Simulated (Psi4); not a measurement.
# CCl3F (trichlorofluoromethane): PBE/6-31G(d) (spherical functions)

Aim: the vertical singlet–triplet gap of CCl3F (trichlorofluoromethane) at PBE/6-31G* (spherical functions), from 2 runs. 

Program for the calculation: Psi4 1.11.

**Experimental background.**

From NIST CCCBDB, for the gas: dipole moment 0.45 D.

The runs below are set against these values where they give the same quantity.

## Step 1: The structure to begin with

CCl3F: 5 atoms, total charge 0, spin state singlet. As SMILES, `FC(Cl)(Cl)Cl`. The coordinates come from a PBE0-D4/def2-TZVP relaxation.

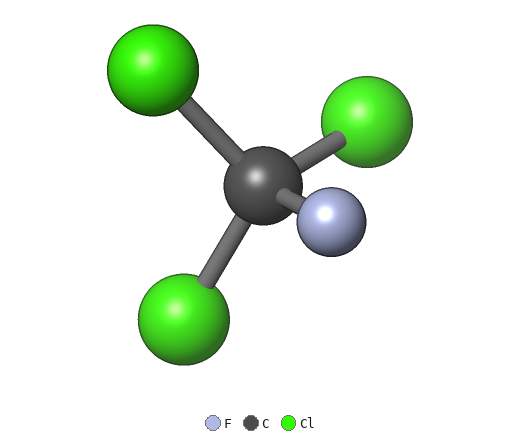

Viewed from a chosen angle; fluorine light blue, carbon dark grey, chlorine green.

## Step 2: Energy and gradient at PBE/6-31G(d) (spherical functions)

calc.in reads:

```
memory 2200 MB

molecule {
  F      0.911880    -0.820730     0.677360
  C      0.044670    -0.040210     0.033190
  Cl    -1.384510     0.157610     1.040990
  Cl    -0.379970    -0.814480    -1.489160
  Cl     0.807920     1.517810    -0.262390
  symmetry c1
  no_reorient
  no_com
}

set reference rks
set puream true
set e_convergence 1e-09
set d_convergence 1e-08
set scf_type pk
set dft_radial_points 99
set dft_spherical_points 590

e, wfn = gradient("pbe/6-31G*", return_wfn=True)
oeprop(wfn, "MULLIKEN_CHARGES", "WIBERG_LOWDIN_INDICES", "QUADRUPOLE")
print_variables()
```

The run is started by

```console
$ psi4 calc.in calc.out -n 1
```

calc.out:

```text
[...]
  Running in c1 symmetry.
[...]
  Nuclear repulsion =  368.460948749158433
[...]
  Multiplicity = 1
[...]
  Nalpha       = 33
  Nbeta        = 33
[...]
    Number of basis functions: 82
[...]
   @RKS iter   1: -1517.71686484266047    1.71721e-01   3.57723e-03 ADIIS/DIIS
[...]
   @RKS iter  10: -1517.75796433533333   -2.54659e-11   3.28292e-09 DIIS
[...]
    Orbital Energies [Eh]
    ---------------------
    Doubly Occupied:
       1A   -100.690054     2A   -100.690052     3A   -100.690024
       4A    -24.327425     5A    -10.148634     6A     -9.206994
       7A     -9.206993     8A     -9.206911     9A     -7.033265
      10A     -7.033237    11A     -7.033236    12A     -7.020218
      13A     -7.020216    14A     -7.020200    15A     -7.020098
      16A     -7.020093    17A     -7.020092    18A     -1.183660
      19A     -0.875959    20A     -0.789087    21A     -0.789085
      22A     -0.604261    23A     -0.510344    24A     -0.492893
      25A     -0.492893    26A     -0.376556    27A     -0.376556
      28A     -0.332758    29A     -0.322341    30A     -0.322340
      31A     -0.291789    32A     -0.291788    33A     -0.278492
[...]
  @RKS Final Energy: -1517.75796433533333
   => Energetics <=
    Nuclear Repulsion Energy =            368.4609487491584332
    One-Electron Energy =               -2830.2267855322684227
    Two-Electron Energy =                1043.9711460762314346
    DFT Exchange-Correlation Energy =     -99.9632736284548571
    Empirical Dispersion Energy =           0.0000000000000000
    VV10 Nonlocal Energy =                  0.0000000000000000
    Total Energy =                      -1517.7579643353333267
[...]
  -Total Gradient:
     Atom            X                  Y                   Z
    ------   -----------------  -----------------  -----------------
       1       -0.009843410605     0.008861516846    -0.007315184147
       2        0.000936042684    -0.000845204861     0.000705151717
       3        0.013458776938    -0.001397037575    -0.010378170790
       4        0.003570178854     0.008177535194     0.014537302268
       5       -0.008131745932    -0.014794837614     0.002457051401
[...]
 Multipole Moments:
 ------------------------------------------------------------------------------------
     Multipole            Electronic (a.u.)      Nuclear  (a.u.)        Total (a.u.)
 ------------------------------------------------------------------------------------
 L = 1.  Multiply by 2.5417464519 to convert [e a0] to [Debye]
 Dipole X            :         14.6903175          -14.7145037           -0.0241862
 Dipole Y            :        -13.2217204           13.2434841            0.0217638
 Dipole Z            :         10.9124993          -10.9304405           -0.0179412
 Magnitude           :                                                    0.0371554
 L = 2.  Multiply by 1.3450342976 to convert [e a0^2] to [Debye ang]
 Quadrupole XX       :       -226.6765605          191.5281927          -35.1483677
 Quadrupole XY       :        -55.6591930           55.8930292            0.2338362
[...]
  Mulliken Charges: (a.u.)
   Center  Symbol    Alpha    Beta     Spin     Total
       1     F     4.59406  4.59406  0.00000 -0.18813
       2     C     3.02227  3.02227  0.00000 -0.04455
       3    CL     8.46122  8.46122  0.00000  0.07756
       4    CL     8.46122  8.46122  0.00000  0.07756
       5    CL     8.46122  8.46122  0.00000  0.07756
   Total alpha = 33.00000, Total beta = 33.00000, Total charge = -0.00000
  Wiberg Bond Indices using Orthogonal Lowdin Orbitals:
[...]
```

It took 37 s on 1 thread of Intel Xeon at 2.50GHz (Skylake/Cascade Lake), shared host; peak memory 0.81 GiB.

## Step 3: The triplet, same level

job.json reads:

```json
{
  "schema_name": "qcschema_input",
  "schema_version": 1,
  "molecule": {
    "schema_name": "qcschema_molecule",
    "schema_version": 2,
    "symbols": ["F", "C", "Cl", "Cl", "Cl"],
    "geometry": [1.72320346, -1.55095492, 1.28002489, 0.08441407, -0.07598589, 0.06272001, -2.61634472, 0.29783973, 1.967186, -0.71803924, -1.53914413, -2.81410456, 1.52674753, 2.86824521, -0.49584524],
    "molecular_charge": 0,
    "molecular_multiplicity": 3,
    "fix_symmetry": "c1"
  },
  "driver": "gradient",
  "model": {
    "method": "pbe",
    "basis": "6-31G*"
  },
  "keywords": {
    "reference": "uks",
    "puream": true,
    "e_convergence": 1e-09,
    "d_convergence": 1e-08,
    "scf_type": "pk",
    "dft_radial_points": 99,
    "dft_spherical_points": 590,
    "maxiter": 100
  }
}
```

The run is started by

```console
$ psi4 --qcschema job.json -n 1 --memory 2200MB
```

stdout, cut to the lines that bear on the results:

```text
[...]
  Running in c1 symmetry.
[...]
  Nuclear repulsion =  368.460948696479875
[...]
  Multiplicity = 3
[...]
  Nalpha       = 34
  Nbeta        = 32
[...]
    Number of basis functions: 82
[...]
   @UKS iter   1: -1517.51493141347464    3.73655e-01   3.69524e-03 DIIS/ADIIS
[...]
   @UKS iter  14: -1517.56030871184635   -6.82121e-13   6.32925e-09 DIIS
[...]
   @S^2 Observed:                2.001749727E+00
[...]
  @UKS Final Energy: -1517.56030871184635
   => Energetics <=
    Nuclear Repulsion Energy =            368.4609486964798748
    One-Electron Energy =               -2829.8225148075457582
    Two-Electron Energy =                1043.7742450615414782
    DFT Exchange-Correlation Energy =     -99.9729876623221259
    Empirical Dispersion Energy =           0.0000000000000000
    VV10 Nonlocal Energy =                  0.0000000000000000
    Total Energy =                      -1517.5603087118463463
[...]
 Multipole Moments:
 ------------------------------------------------------------------------------------
     Multipole            Electronic (a.u.)      Nuclear  (a.u.)        Total (a.u.)
 ------------------------------------------------------------------------------------
 L = 1.  Multiply by 2.5417464519 to convert [e a0] to [Debye]
 Dipole X            :          0.4075643           -0.4077951           -0.0002308
 Dipole Y            :         -0.3668033            0.3670308            0.0002275
 Dipole Z            :          0.3027333           -0.3029148           -0.0001815
 Magnitude           :                                                    0.0003715
[...]
  -Total Gradient:
     Atom            X                  Y                   Z
    ------   -----------------  -----------------  -----------------
       1       -0.012832865388     0.011551828941    -0.009535494285
       2       -0.029015066059     0.026111483605    -0.021546715849
       3        0.062410229596    -0.006669886674    -0.047753988777
       4        0.016727420954     0.037541449264     0.067317251547
       5       -0.037300259894    -0.068532408813     0.011524242351
[...]
```

The result, in JSON:

```text
{
 "driver": "gradient",
 "model": {
  "method": "pbe",
  "basis": "6-31G*"
 },
 "success": true,
 "return_result": [-0.012832865388468756, 0.011551828940607606, -0.009535494285453278, -0.029015066058669714, 0.026111483604979738, -0.02154671584896324, 0.062410229596279135, -0.006669886673832771, -0.04775398877701277, 0.016727420954258915, 0.03754144926415862, 0.06731725154721271, -0.03730025989356671, -0.06853240881314673, 0.011524242351363952],
 "properties": {
  "calcinfo_nbasis": 82,
  "calcinfo_nmo": 82,
  "calcinfo_nalpha": 34,
  "calcinfo_nbeta": 32,
  "calcinfo_natom": 5,
  "nuclear_repulsion_energy": 368.4609486964799,
  "return_energy": -1517.5603087118463,
  "return_gradient": [-0.012832865388468756, 0.011551828940607606, -0.009535494285453278, -0.029015066058669714, 0.026111483604979738, -0.02154671584896324, 0.062410229596279135, -0.006669886673832771, -0.04775398877701277, 0.016727420954258915, 0.03754144926415862, 0.06731725154721271, -0.03730025989356671, -0.06853240881314673, 0.011524242351363952],
  "scf_one_electron_energy": -2829.8225148075458,
  "scf_two_electron_energy": 1043.7742450615415,
  "scf_xc_energy": -99.97298766232213,
  "scf_dipole_moment": [-0.00023077023634021643, 0.00022752600787045996, -0.00018154148426852146],
  "scf_total_energy": -1517.5603087118463,
  "scf_total_gradient": [-0.012832865388468756, 0.011551828940607606, -0.009535494285453278, -0.029015066058669714, 0.026111483604979738, -0.02154671584896324, 0.062410229596279135, -0.006669886673832771, -0.04775398877701277, 0.016727420954258915, 0.03754144926415862, 0.06731725154721271, -0.03730025989356671, -0.06853240881314673, 0.011524242351363952],
  "scf_iterations": 14
 }
}
```

Wall time 57 s (1 thread of Intel Xeon at 2.50GHz (Skylake/Cascade Lake), shared host); peak memory 0.81 GiB.

## Step 4: What came out

At PBE/6-31G* (spherical functions):

| quantity | value |
| --- | --- |
| singlet: total energy | -1517.75796 Eh |
| singlet: dipole moment | 0.09 D |
| singlet: HOMO energy | -7.58 eV |
| singlet: LUMO energy | -2.18 eV |
| singlet: HOMO–LUMO gap | 5.39 eV |
| singlet: largest force on an atom | 0.877 eV/Å |
| triplet: total energy | -1517.56031 Eh |
| triplet: dipole moment | 0.00 D |
| triplet: HOMO energy (highest over α and β) | -2.22 eV |
| triplet: ⟨S²⟩ | 2.002 |
| triplet: largest force on an atom | 4.056 eV/Å |
| vertical energy of the triplet above the singlet | 5.378 eV |

What this shows: At this shape the triplet lies 5.38 eV (124 kcal/mol) above the singlet. The largest force (singlet) is 0.88 eV/Å: the shape isn't a stationary point for this species at this level. Mulliken charges (singlet) run from -0.19 on F1 to +0.08 on Cl3; they depend strongly on the basis. At PBE/6-31G*: Experiment gives 0.45 D for the dipole moment (NIST CCCBDB), so the computed value is 0.36 D (79 %) too low.
